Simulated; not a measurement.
## LaHg₂H₂: band-structure calculation

LaHg₂H₂ (I4/mmm, 5 atoms in the cell), computed with DFT PBE, scalar-relativistic, plane waves, PAW, no spin polarisation.

The structure was made by a generator, so it may or may not be a known phase. Figures and captions count atoms from 1; the log counts them from 0 in places.

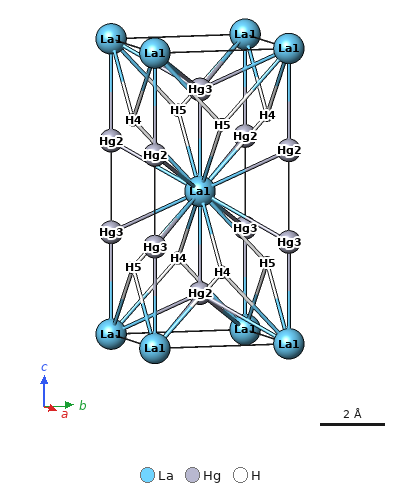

*The structure (ball-and-stick view of the cell 2 times as large as that of the calculation, set on its symmetry axes, seen slightly off an axis; atoms are numbered from 1 in the order of the input). An atom can appear more than once, as a periodic image.*

### Input file
```yaml
crystal:
  lattice:
    - [-2.2060623768, 2.2060623768, 4.6488444921]
    - [2.2060623768, -2.2060623768, 4.6488444921]
    - [2.2060623768, 2.2060623768, -4.6488444921]
  atoms:
    - { symbol: La, position: [0.0, 0.0, 0.0] }
    - { symbol: Hg, position: [0.6552123348, 0.6552123348, 0.0] }
    - { symbol: Hg, position: [0.3447876652, 0.3447876652, 0.0] }
    - { symbol: H, position: [0.75, 0.25, 0.5] }
    - { symbol: H, position: [0.25, 0.75, 0.5] }
basis:
  ecutwfc: 420
kpoints:
  mp_grid: { grid: [12, 12, 12] }
  band_path:
    path:
      - [[0.0, 0.0, 0.0], [0.0, 0.0, 0.5], [0.25, 0.25, 0.25], [0.0, 0.5, 0.0], [0.0, 0.0, 0.0], [0.5, 0.5, -0.5], [0.30629704, 0.69370296, -0.30629704]]
      - [[-0.30629704, 0.30629704, 0.30629704], [0.0, 0.0, 0.0]]
      - [[0.0, 0.0, 0.5], [-0.11259408, 0.11259408, 0.5]]
      - [[0.5, 0.5, -0.11259408], [0.5, 0.5, -0.5]]
    npoints: 14
hamiltonian:
  xc: pbe
scf:
  occupations: { method: gaussian, width: 0.1 }
  n_extra_bands: 12
output:
  forces: true
  stress: true
  eigenvalues: true
  populations: true
  dos: { projected: true, de: 0.02, nscf_kmesh: { grid: [15, 15, 15] } }
  bader: true
  write_density: true
  write_potential: true
  elf: true
  volumetric_format: npy
```

Run on 1 thread of Arm Neoverse N1, 54 GiB of memory available, shared host.

Run as:
```bash
dft run input.yaml --threads 1 --pin off --max-ram 2560MiB --backend cpu --events-out ev --progress --plain --runs-dir out
```

### Log
```
La: projections on atomic orbitals take those of the free atom [Kr 4d10] 4f0 5s2 5p6 5d1 6s2, of charge +0.00 (hamiltonian.pseudopotentials.projection_atoms); the dataset's partial waves leave at most 1.9e-5 of an orbital's norm unspanned inside its sphere
scf.n_extra_bands = 12 over 27 filled bands (N_el = 53.0): the run solves 39 bands
Engine: dft, aarch64-unknown-linux-gnu
Pseudopotentials: kind: paw
Pseudopotential: La, paw, valence charge 11, recommended cutoff 420 eV (normal), La.paw
Pseudopotential: Hg, paw, valence charge 20, recommended cutoff 420 eV (normal), Hg.paw
Pseudopotential: H, paw, valence charge 1, recommended cutoff 420 eV (normal), H.paw
Functional definition: PBE
  parameter kappa = 0.804
  parameter beta = 0.06672455060314922
  exchange = pbe_x(kappa = kappa, mu = beta*pi^2/3)
  correlation = pbe_c(beta = beta)
Crystal: 5 atoms, lattice volume = 90.498 Å³
Basis set: ecut = 420 eV, 1767 PW (Γ), exchange–correlation on 80×80×80 points (8 copies of the dense FFT grid, shifted against one another)
Bands: 39, of which v1, the nominal top of the filled ones, is band 27 counted from 1 (26 counted from 0)
Symmetry: 16 space group operations
Space group: I4/mmm (ITA 139), of the structure as read, at distance tolerance 4.5e-5 Å
k-points: 163 of 1728
Non-local potential: La, projectors of the file, l = 0: 3, l = 1: 2, l = 2: 2, l = 3: 3
Non-local potential: Hg, projectors of the file, l = 0: 3, l = 1: 2, l = 2: 2, l = 3: 1
Non-local potential: H, projectors of the file, l = 0: 2, l = 1: 1
PAW form: soft (Blöchl's): semilocal exchange-correlation on the pseudo side does not see the compensation charge
PAW one-centre angular grid: La, 590 points (default); XC on 64 Gauss nodes
PAW one-centre angular grid: Hg, 590 points (default); XC on 64 Gauss nodes
PAW one-centre angular grid: H, 110 points (default); XC on 64 Gauss nodes
Initial density: superposition of atomic densities (neutral atoms: chi_scale 0, normalization atom), corrected by the library's trained network
Initial wavefunctions: pseudopotential atomic-orbital guess
Functional: x = pbe(κ = 0.804, μ = 0.2195149727645171), c = pbe(β = 0.06672455060314922)
SCF iter   1: F=—  HF=-33908.044099 eV  |F-HF|=—  |Δ(HF+E_count)|=         —  Δρ=3.40e-3  dr2=1.14e-2  ethr=1.77e-3  ⟨swp⟩=5.9  Hψ=22779  notcnv=0
preconditioner: auto → Kerker (q_TF=auto, 2.496 Å⁻¹)  [metal: Δε(μ)=0.014 eV  Ē_g=9.803 eV  σ=0.100 eV  W_gap=0.08  n_scr=30 (ndim 8)  ℏωp=23.1 eV  f_vac=0.000  D(μ)=3.03/eV (n_scr^D=22)]
SCF iter   2: F=—  HF=-33908.043938 eV  |F-HF|=—  |Δ(HF+E_count)|=   1.61e-4  Δρ=1.96e-3  dr2=4.78e-3  ethr=2.14e-5  ⟨swp⟩=2.1  Hψ=9812  notcnv=0  defer=16
SCF iter   3: F=—  HF=-33908.043141 eV  |F-HF|=—  |Δ(HF+E_count)|=   7.97e-4  Δρ=3.39e-4  dr2=1.13e-4  ethr=9.01e-6  ⟨swp⟩=2.0  Hψ=7869  notcnv=0  defer=16
SCF iter   4: F=—  HF=-33908.043143 eV  |F-HF|=—  |Δ(HF+E_count)|=   2.18e-6  Δρ=1.14e-4  dr2=1.47e-5  ethr=2.12e-7  ⟨swp⟩=2.2  Hψ=9097  notcnv=0  defer=16
SCF iter   5: F=—  HF=-33908.043143 eV  |F-HF|=—  |Δ(HF+E_count)|=   4.52e-7  Δρ=2.74e-5  dr2=7.41e-7  ethr=2.77e-8  ⟨swp⟩=2.0  Hψ=9247  notcnv=0  defer=16
SCF iter   6: F=-33908.043144 eV  HF=-33908.043144 eV  |F-HF|=1.10e-8  |Δ(HF+E_count)|=   3.00e-7  Δρ=8.40e-6  dr2=8.63e-8  ethr=1.89e-10  ⟨swp⟩=11.9  Hψ=42005  notcnv=0
SCF 1 converged in 6 iterations: F = -33908.043144 eV  dr2 = 8.63e-8
  greatest PAW one-centre occupation: 1.000 electrons in one spin orbital (limit 2), on the Hg atom at site 2 (counted from 0), in its partial waves of l = 0
```

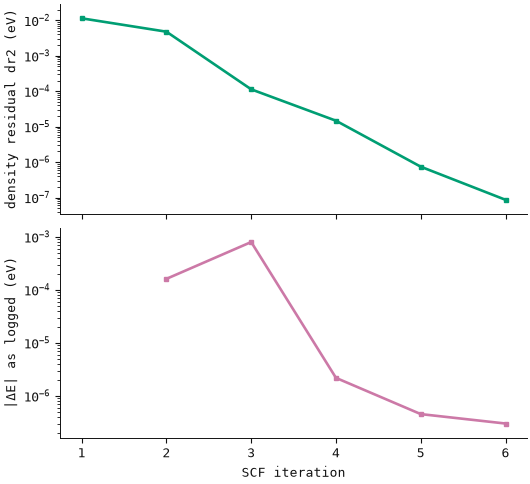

*Convergence of the self-consistent field: density residual dr2 and size of the energy change against the SCF iteration.*

The residual falls at every step.

```
NSCF: frozen V_eff on 130 k-points
NSCF: frozen V_eff on 288 k-points
SCF converged after 6 iterations
Free energy (F): -33908.043144 eV
Harris-Foulkes:  -33908.043144 eV  (|F-HF|=1.10e-8)
Internal energy: -33908.028034 eV  (E = F + TS)
E sigma→0 (E₀):  -33908.035589 eV
Entropy (-TS):   -0.015109 eV (-3.022 meV/atom)
Fermi energy:    13.155261 eV
--- Per-component energies (eV) ---
  E_band       = -890.354638
  E_kinetic    = 1423.381745
  E_local      = -6343.136196  (includes V_loc(G=0)·N_el)
  E_nonlocal   = 241.287910
  E_hartree    = 2715.761086
  E_xc         = -598.024788
  E_vxc        = -695.446535  (∫ρ·V_xc dr)
  E_paw        = -25306.166252  (= ΣΔE_a)
  E_vpaw       = -947.967892  (= ΣTr[D̂ρ^β])
  E_aug_tail   = 0.000219  (compensation charges beyond the density's cutoff)
  E_ewald      = -6041.131759
  E_smearing   = -0.015109  (= −TS)
  E_closure    = 0.000000  (closes the sum)
  Σ components = -33908.043144   (vs F -33908.043144, Δ=0.00e0)
--- Forces (eV/Å), atoms counted from 1 ---
  atom   1  La     0.00000000    -0.00000000     0.00000000
  atom   2  Hg    -0.00000000     0.00000000    -0.00026716
  atom   3  Hg     0.00000000     0.00000000     0.00026716
  atom   4  H     -0.00000000     0.00000000    -0.00000000
  atom   5  H      0.00000000    -0.00000000     0.00000000
  max |Σ_I F_I| component: 1.08e-19 eV/Å
--- Stress (GPa, compression-positive) ---
        0.003103       0.000000       0.000000
        0.000000       0.003103      -0.000000
        0.000000      -0.000000      -0.006865
  P = ⅓ Tr σ = -0.0002 GPa (-0.002 kbar)
--- Band table (eV; the first three rows and the last of 163) ---
  k-point 0: bands = ["-102.4462", "-102.4448", "-50.9271", "-50.8865", "-50.8564", "-50.8564", "-50.8559", "-50.8559", "-20.4939", "-4.2510", "-4.1420", "-4.1420", "3.9996", "4.8574", "5.0021", "5.3859", "5.5184", "5.5184", "5.6697", "5.8107", "5.8107", "5.9918", "6.0048", "10.5300", "11.4278", "11.9504", "13.0082", "13.0082", "13.0729", "14.1365", "14.1365", "14.3522", "14.3680", "14.3680", "14.4660", "14.8098", "15.7006", "16.1682", "18.0264"]
  k-point 1: bands = ["-102.4462", "-102.4448", "-50.9271", "-50.8866", "-50.8566", "-50.8564", "-50.8559", "-50.8557", "-20.4926", "-4.2486", "-4.1580", "-4.1533", "4.1234", "4.8811", "4.9941", "5.3892", "5.5038", "5.5063", "5.6949", "5.7491", "5.8119", "6.0005", "6.0458", "10.6545", "11.1216", "11.3838", "13.0989", "13.4816", "13.5523", "13.9862", "14.1574", "14.3654", "14.3700", "14.3705", "14.4965", "14.9223", "15.1390", "15.9684", "17.6326"]
  k-point 2: bands = ["-102.4462", "-102.4449", "-50.9270", "-50.8868", "-50.8572", "-50.8564", "-50.8560", "-50.8552", "-20.4890", "-4.2428", "-4.1979", "-4.1837", "4.4290", "4.9502", "4.9699", "5.3397", "5.4918", "5.6016", "5.6431", "5.7417", "5.8161", "6.0156", "6.1167", "10.5412", "10.6901", "10.8525", "13.2078", "13.2643", "14.0384", "14.1666", "14.2042", "14.3602", "14.3769", "14.4306", "14.5562", "14.7325", "15.5758", "15.8926", "16.4386"]
  k-point 162: bands = ["-102.4461", "-102.4449", "-50.9256", "-50.8881", "-50.8591", "-50.8591", "-50.8532", "-50.8532", "-20.4917", "-4.3238", "-4.1406", "-4.1406", "4.6629", "4.7149", "4.8544", "5.2628", "5.2628", "5.5345", "5.8500", "5.8639", "6.0654", "6.0654", "6.8298", "7.2537", "11.6450", "13.5837", "13.5837", "14.0641", "14.1723", "14.2248", "14.2639", "14.3271", "14.3271", "14.3601", "15.0061", "15.0061", "15.1931", "15.1931", "15.6419"]
--- Löwdin populations: 5 sites ---
  site symbol       q [e]
     0     La     11.4141
     1     Hg     19.2028
     2     Hg     19.2028
     3      H      1.3193
     4      H      1.3193
  spilling = 0.010222 (of n_electrons = 53.000000)
--- Bader charges: 5 sites ---
  site symbol  charge [e]  shift [e]
     0     La      1.4670     0.0000
     1     Hg     -0.4828     0.0000
     2     Hg     -0.4828     0.0000
     3      H     -0.2507     0.0000
     4      H     -0.2507     0.0000
  estimated error of the sums over rays = 5.6e-4 e
```

### File populations.tsv
```
# site	symbol	l	j	q
# orbitals = lowdin
# n_electrons = 53.000000
# spilling = 0.010222
# projection_atom_La: [Kr 4d10] 4f0 5s2 5p6 5d1 6s2
0	La	0_5S	-	1.987121
0	La	0_6S	-	0.787483
0	La	1_5P	-	5.991043
0	La	2_5D	-	2.368334
0	La	3_4F	-	0.280163
1	Hg	0_5S	-	1.982963
1	Hg	0_6S	-	1.352280
1	Hg	1_5P	-	5.993976
1	Hg	2_5D	-	9.873544
2	Hg	0_5S	-	1.982963
2	Hg	0_6S	-	1.352280
2	Hg	1_5P	-	5.993976
2	Hg	2_5D	-	9.873544
3	H	0_1S	-	1.319293
4	H	0_1S	-	1.319293
```

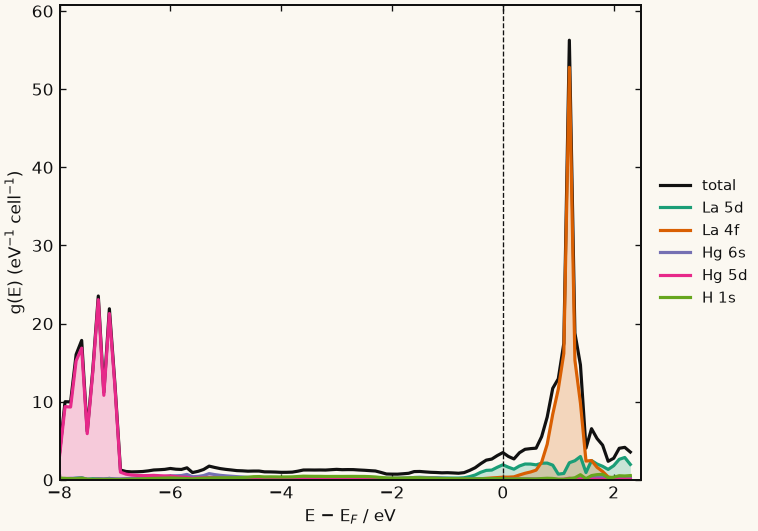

*Density of states (projected on Löwdin-orthogonalised atomic shells), with energies from the Fermi level.*

There are states at the Fermi level: a metal at this level of theory. The curves stop near 2.3 eV above the Fermi level, where the computed bands end.

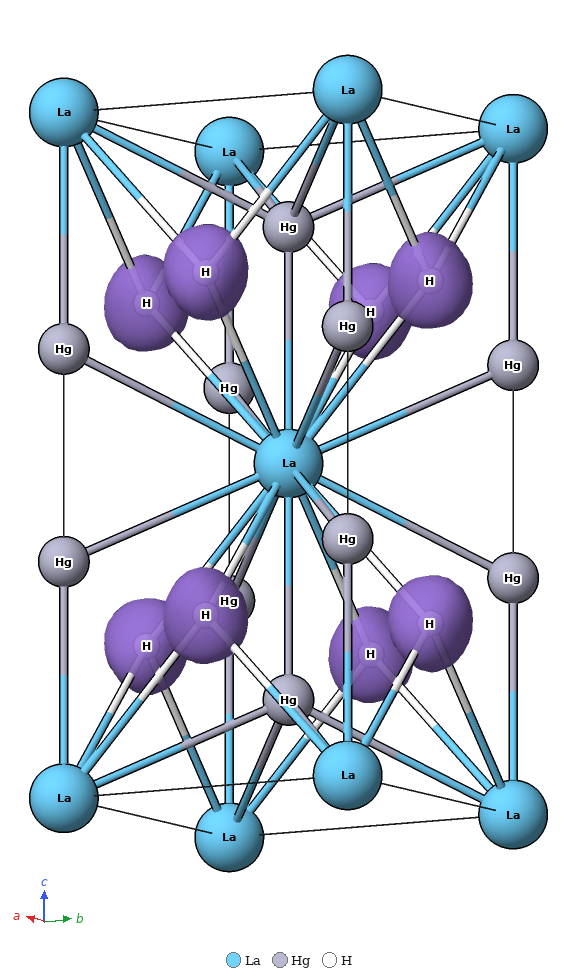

*Isosurface of the ELF at 0.85 (purple), seen at an oblique angle. Only the valence region is drawn (cores and ρ < 0.01 e/Å³ removed). Sticks mark near contacts. The outline is the cell set on symmetry axes.*

La–Hg (3.21 Å): the ELF is about 0.25 at the midpoint (no shared electron pair). The fields are those of the smooth PAW valence density.

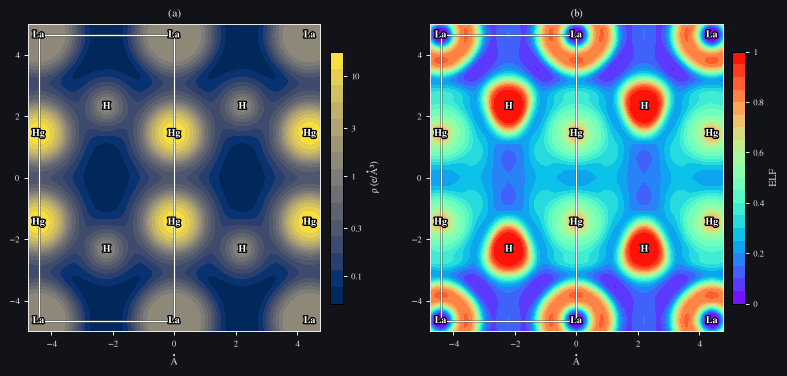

*(a) valence charge density (pseudo); (b) ELF on the (010) plane of the conventional cell.*

The section cuts through La, Hg and H sites. La–Hg (3.21 Å): ρ at the midpoint is about 0.2 e/Å³; the ELF is about 0.25 at the midpoint; no localised pair between them. Away from the nuclei the density in this plane falls to 0.05 e/Å³ at its lowest. The strong features right at La and Hg lie inside the PAW spheres (semicore, d or f shells) and say nothing about bonding.

### Results in brief

```json
{"quantity": "outcome", "value": "converged"}
{"quantity": "space group (tolerance 0.01 Å)", "value": "I4/mmm (139)"}
{"quantity": "electrons treated", "value": "53"}
{"quantity": "free energy", "value": "−33908.0431 eV"}
{"quantity": "Fermi energy", "value": "13.155 eV"}
{"quantity": "gap on the k-point mesh", "value": "none (metallic)"}
{"quantity": "pressure", "value": "0.00 GPa"}
{"quantity": "largest force (length of the vector)", "value": "under 0.001 eV/Å"}
{"quantity": "wall time", "value": "2.8 min"}
{"quantity": "peak memory", "value": "0.88 GiB"}
```

### Remarks

Spin–orbit coupling is left out, which matters for Hg.
